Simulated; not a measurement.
# Al2H2 (singlet): one geometry, many settings at scale of all distances = 1.514

What do other methods and options give for Al2H2 (singlet) at this geometry, and how long do they take?

Method: the settings change from run to run; program: unnamed code, Gaussian basis.

8 further runs of the same task are left out: 6 that didn't finish, 2 set aside as unsound or not needed.

### 1 What is computed

The geometry derives from a PBE0/def2-TZVP stationary point (not a proven minimum). All distances are scaled together.

4 atoms, charge 0, spin multiplicity 1.

Atoms are counted from 1 here; the program's logs count them from 0.

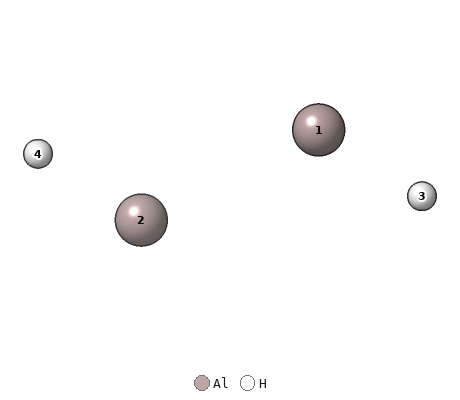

The geometry (aluminium light grey, hydrogen white); atoms are numbered from 1 in the order of the file.

Geometry (Å):

```xyz
4

Al    0.0000   -0.2324    1.9809
Al    0.0000    0.2324   -1.9809
H     0.0000    1.7319    3.4557
H     0.0000   -1.7319   -3.4557
```

### 2 CCSDT on RHF/cc-pVDZ

in.yaml reads:

```yaml
crystal:
  periodic: [false, false, false]
  atoms:
    - {symbol: Al, position_ang: [0.000000, -0.232405, 1.980901]}
    - {symbol: Al, position_ang: [0.000000, 0.232405, -1.980901]}
    - {symbol: H, position_ang: [0.000000, 1.731862, 3.455729]}
    - {symbol: H, position_ang: [0.000000, -1.731862, -3.455729]}
basis:
  gaussian: {orbitals: cc-pVDZ}
magnetization: {spin_polarized: false}
correlation: {method: ccsdt, electrons: outside_noble_gas}
output: {forces: true}
```

Launch:

```bash
> dft run in.yaml --threads 1 --pin off --events-out ev --progress --plain --max-ram 2393MiB
```

Log (excerpt; [...] marks lines left out):

```text
Functional definition: HF
  name "HF"
  cite "Fock, Z. Phys. 61, 126 (1930) doi:10.1007/BF01340294"
  parent pbe
[...]
841 factors; integrals over basis functions are off by at most 1.7e-7 eV
[...]
mean field -13192.16280268 eV, -484.8030410294 hartree, gradient 1.8e-6 eV, S^2 0.000000; 0 other end points of the search recorded, 0 dependent functions left out; unrestricted orbitals would lower it
10 core orbitals not correlated: weight in the atoms' cores, before any rotation towards them, 1.000 or more for the frozen orbitals, at most 0.000 for the correlated occupied ones
reference -13192.16280268 eV, -484.8030410294 hartree; 4, 4 occupied and 32, 32 virtual orbitals, 841 factors
second order -2.94110441 eV of doubles, -0.00000000 eV of singles
cycle   1  -3.73184888 eV  change   -7.9e-1 eV  update   1.2e-1
[...]
cycle  21  -4.48050980 eV  change   -7.4e-7 eV  update   8.5e-7
[...]
Total energy: -13196.64331248 eV, -484.9676967276 hartree
Atom 0 at     0.000000    -0.232405     1.980901 Å, force    -0.000000     1.533889     1.057252 eV/Å
Atom 1 at     0.000000     0.232405    -1.980901 Å, force    -0.000000    -1.533889    -1.057252 eV/Å
Atom 2 at     0.000000     1.731862     3.455729 Å, force     0.000000    -1.514734    -1.126139 eV/Å
Atom 3 at     0.000000    -1.731862    -3.455729 Å, force    -0.000000     1.514734     1.126139 eV/Å
Dipole moment:     0.000000     0.000000     0.000000 e Å
```

Wall time 13 s (1 thread of Arm Neoverse V1, shared host).

From the report: correlation -4.4805 eV; T1 0.034; largest double amplitude 0.09.

### 3 CCSD on UHF/6-31G

Edit in.yaml of step 2 so:

```diff
@@ -8,5 +8,4 @@
 basis:
-  gaussian: {orbitals: cc-pVDZ}
-magnetization: {spin_polarized: false}
-correlation: {method: ccsdt, electrons: outside_noble_gas}
-output: {forces: true}
+  gaussian: {orbitals: 6-31G}
+magnetization: {spin_polarized: true, initial_magnetization: 0}
+correlation: {method: ccsd, electrons: all}
```

Same command.

Log (excerpt; [...] marks lines left out):

```text
Functional definition: HF
  name "HF"
  cite "Fock, Z. Phys. 61, 126 (1930) doi:10.1007/BF01340294"
  parent pbe
[...]
340 factors; integrals over basis functions are off by at most 1.7e-4 eV
[...]
mean field -13191.03953522 eV, -484.7617617115 hartree, gradient 2.1e-6 eV, S^2 0.590963; 23 other end points of the search recorded, 0 dependent functions left out
determinant -13191.03953522 eV, -484.7617617115 hartree, with singles and doubles -13194.39209548 eV, -484.8849660287 hartree
determinant -13191.03312816 eV, -484.7615262564 hartree, with singles and doubles -13194.39191770 eV, -484.8849594955 hartree
determinant -13189.69552266 eV, -484.7123701612 hartree, with singles and doubles -13192.24130530 eV, -484.8059259473 hartree
determinant -13189.57546851 eV, -484.7079582524 hartree, with singles and doubles -13192.31208239 eV, -484.8085269575 hartree
[...]
determinant -13191.03953522 eV, -484.7617617115 hartree, with singles and doubles -13194.39293881 eV, -484.8849970204 hartree
determinant -13191.03312816 eV, -484.7615262564 hartree, with singles and doubles -13194.39471404 eV, -484.8850622591 hartree
determinant -13190.97830387 eV, -484.7595115008 hartree, with singles and doubles -13194.39394200 eV, -484.8850338869 hartree
determinant -13190.97830387 eV, -484.7595115008 hartree, with singles and doubles -13194.39737378 eV, -484.8851600027 hartree
determinant -13190.91738000 eV, -484.7572725899 hartree, with singles and doubles -13194.40276928 eV, -484.8853582837 hartree
determinant -13190.91738000 eV, -484.7572725899 hartree, with singles and doubles -13194.40128185 eV, -484.8853036217 hartree
reference -13190.91738000 eV, -484.7572725899 hartree; 14, 14 occupied and 16, 16 virtual orbitals, 340 factors
second order -2.17647389 eV of doubles, -0.00000000 eV of singles
cycle   1  -3.48390421 eV  change   -2.4e-6 eV  update   1.9e-6
Total energy: -13194.40128421 eV, -484.8853037082 hartree
```

Wall time 11 s (1 thread of Arm Neoverse V1, shared host).

From the report: ⟨S²⟩ of the determinant 0.000 (pure singlet: 0.00); correlation -3.4839 eV; T1 0.017; largest double amplitude 0.10.

### 4 CCSDT on RHF/6-31G

Edit in.yaml of step 3 so:

```diff
@@ -8,4 +8,5 @@
 basis:
-  gaussian: {orbitals: 6-31G}
-magnetization: {spin_polarized: true, initial_magnetization: 0}
-correlation: {method: ccsd, electrons: all}
+  gaussian: {orbitals: 6-31G, fitting: {mean_field: def2-universal-jkfit}}
+magnetization: {spin_polarized: false}
+correlation: {method: ccsdt, electrons: all}
+output: {forces: true}
```

Launched as before.

Log (excerpt; [...] marks lines left out):

```text
Functional definition: HF
  name "HF"
  cite "Fock, Z. Phys. 61, 126 (1930) doi:10.1007/BF01340294"
  parent pbe
[...]
292 factors; integrals over basis functions are off by at most 1.4e-1 eV
[...]
mean field -13190.91850310 eV, -484.7573138634 hartree, gradient 3.6e-7 eV, S^2 0.000000; 0 other end points of the search recorded, 0 dependent functions left out; unrestricted orbitals would lower it
[...]
reference -13190.91850310 eV, -484.7573138634 hartree; 14, 14 occupied and 16, 16 virtual orbitals, 292 factors
second order -2.17468224 eV of doubles, -0.00000000 eV of singles
cycle   1  -2.87511709 eV  change   -7.0e-1 eV  update   1.2e-1
[...]
cycle  18  -3.54815517 eV  change    2.8e-6 eV  update   2.2e-6
[...]
Total energy: -13194.46665827 eV, -484.8877061607 hartree
Atom 0 at     0.000000    -0.232405     1.980901 Å, force     0.000000     1.329711     0.909794 eV/Å
Atom 1 at     0.000000     0.232405    -1.980901 Å, force     0.000000    -1.329711    -0.909794 eV/Å
Atom 2 at     0.000000     1.731862     3.455729 Å, force    -0.000000    -1.295636    -0.942281 eV/Å
Atom 3 at     0.000000    -1.731862    -3.455729 Å, force    -0.000000     1.295636     0.942281 eV/Å
Dipole moment:     0.000000     0.000000     0.000000 e Å
```

Run time: 40 s. Hardware: 1 thread of Arm Neoverse V1, shared host; peak memory 0.36 GiB.

From the report: correlation -3.5482 eV; T1 0.018; largest double amplitude 0.10.

### 5 The runs in one table

| level | correlated | functions | energy (eV) | time |
| --- | --- | --- | --- | --- |
| CCSDT on RHF/cc-pVDZ | outside noble gas | 46 | -13196.6433 | 13 s |
| CCSD on UHF/6-31G | all | 30 | -13194.4013 | 11 s |
| CCSDT on RHF/6-31G | all | 30 | -13194.4667 | 40 s |

### 6 Results

| quantity | value |
| --- | --- |
| runs | 3 |
| quickest | CCSD on UHF/6-31G, 11 s |
| slowest | CCSDT on RHF/6-31G, 40 s |

What this shows: Total energies in different bases, with other cores or another treatment of relativity can't be set against each other. CCSDT on RHF/6-31G took 4 times as long as CCSD on UHF/6-31G; the jobs differ in more than the method.
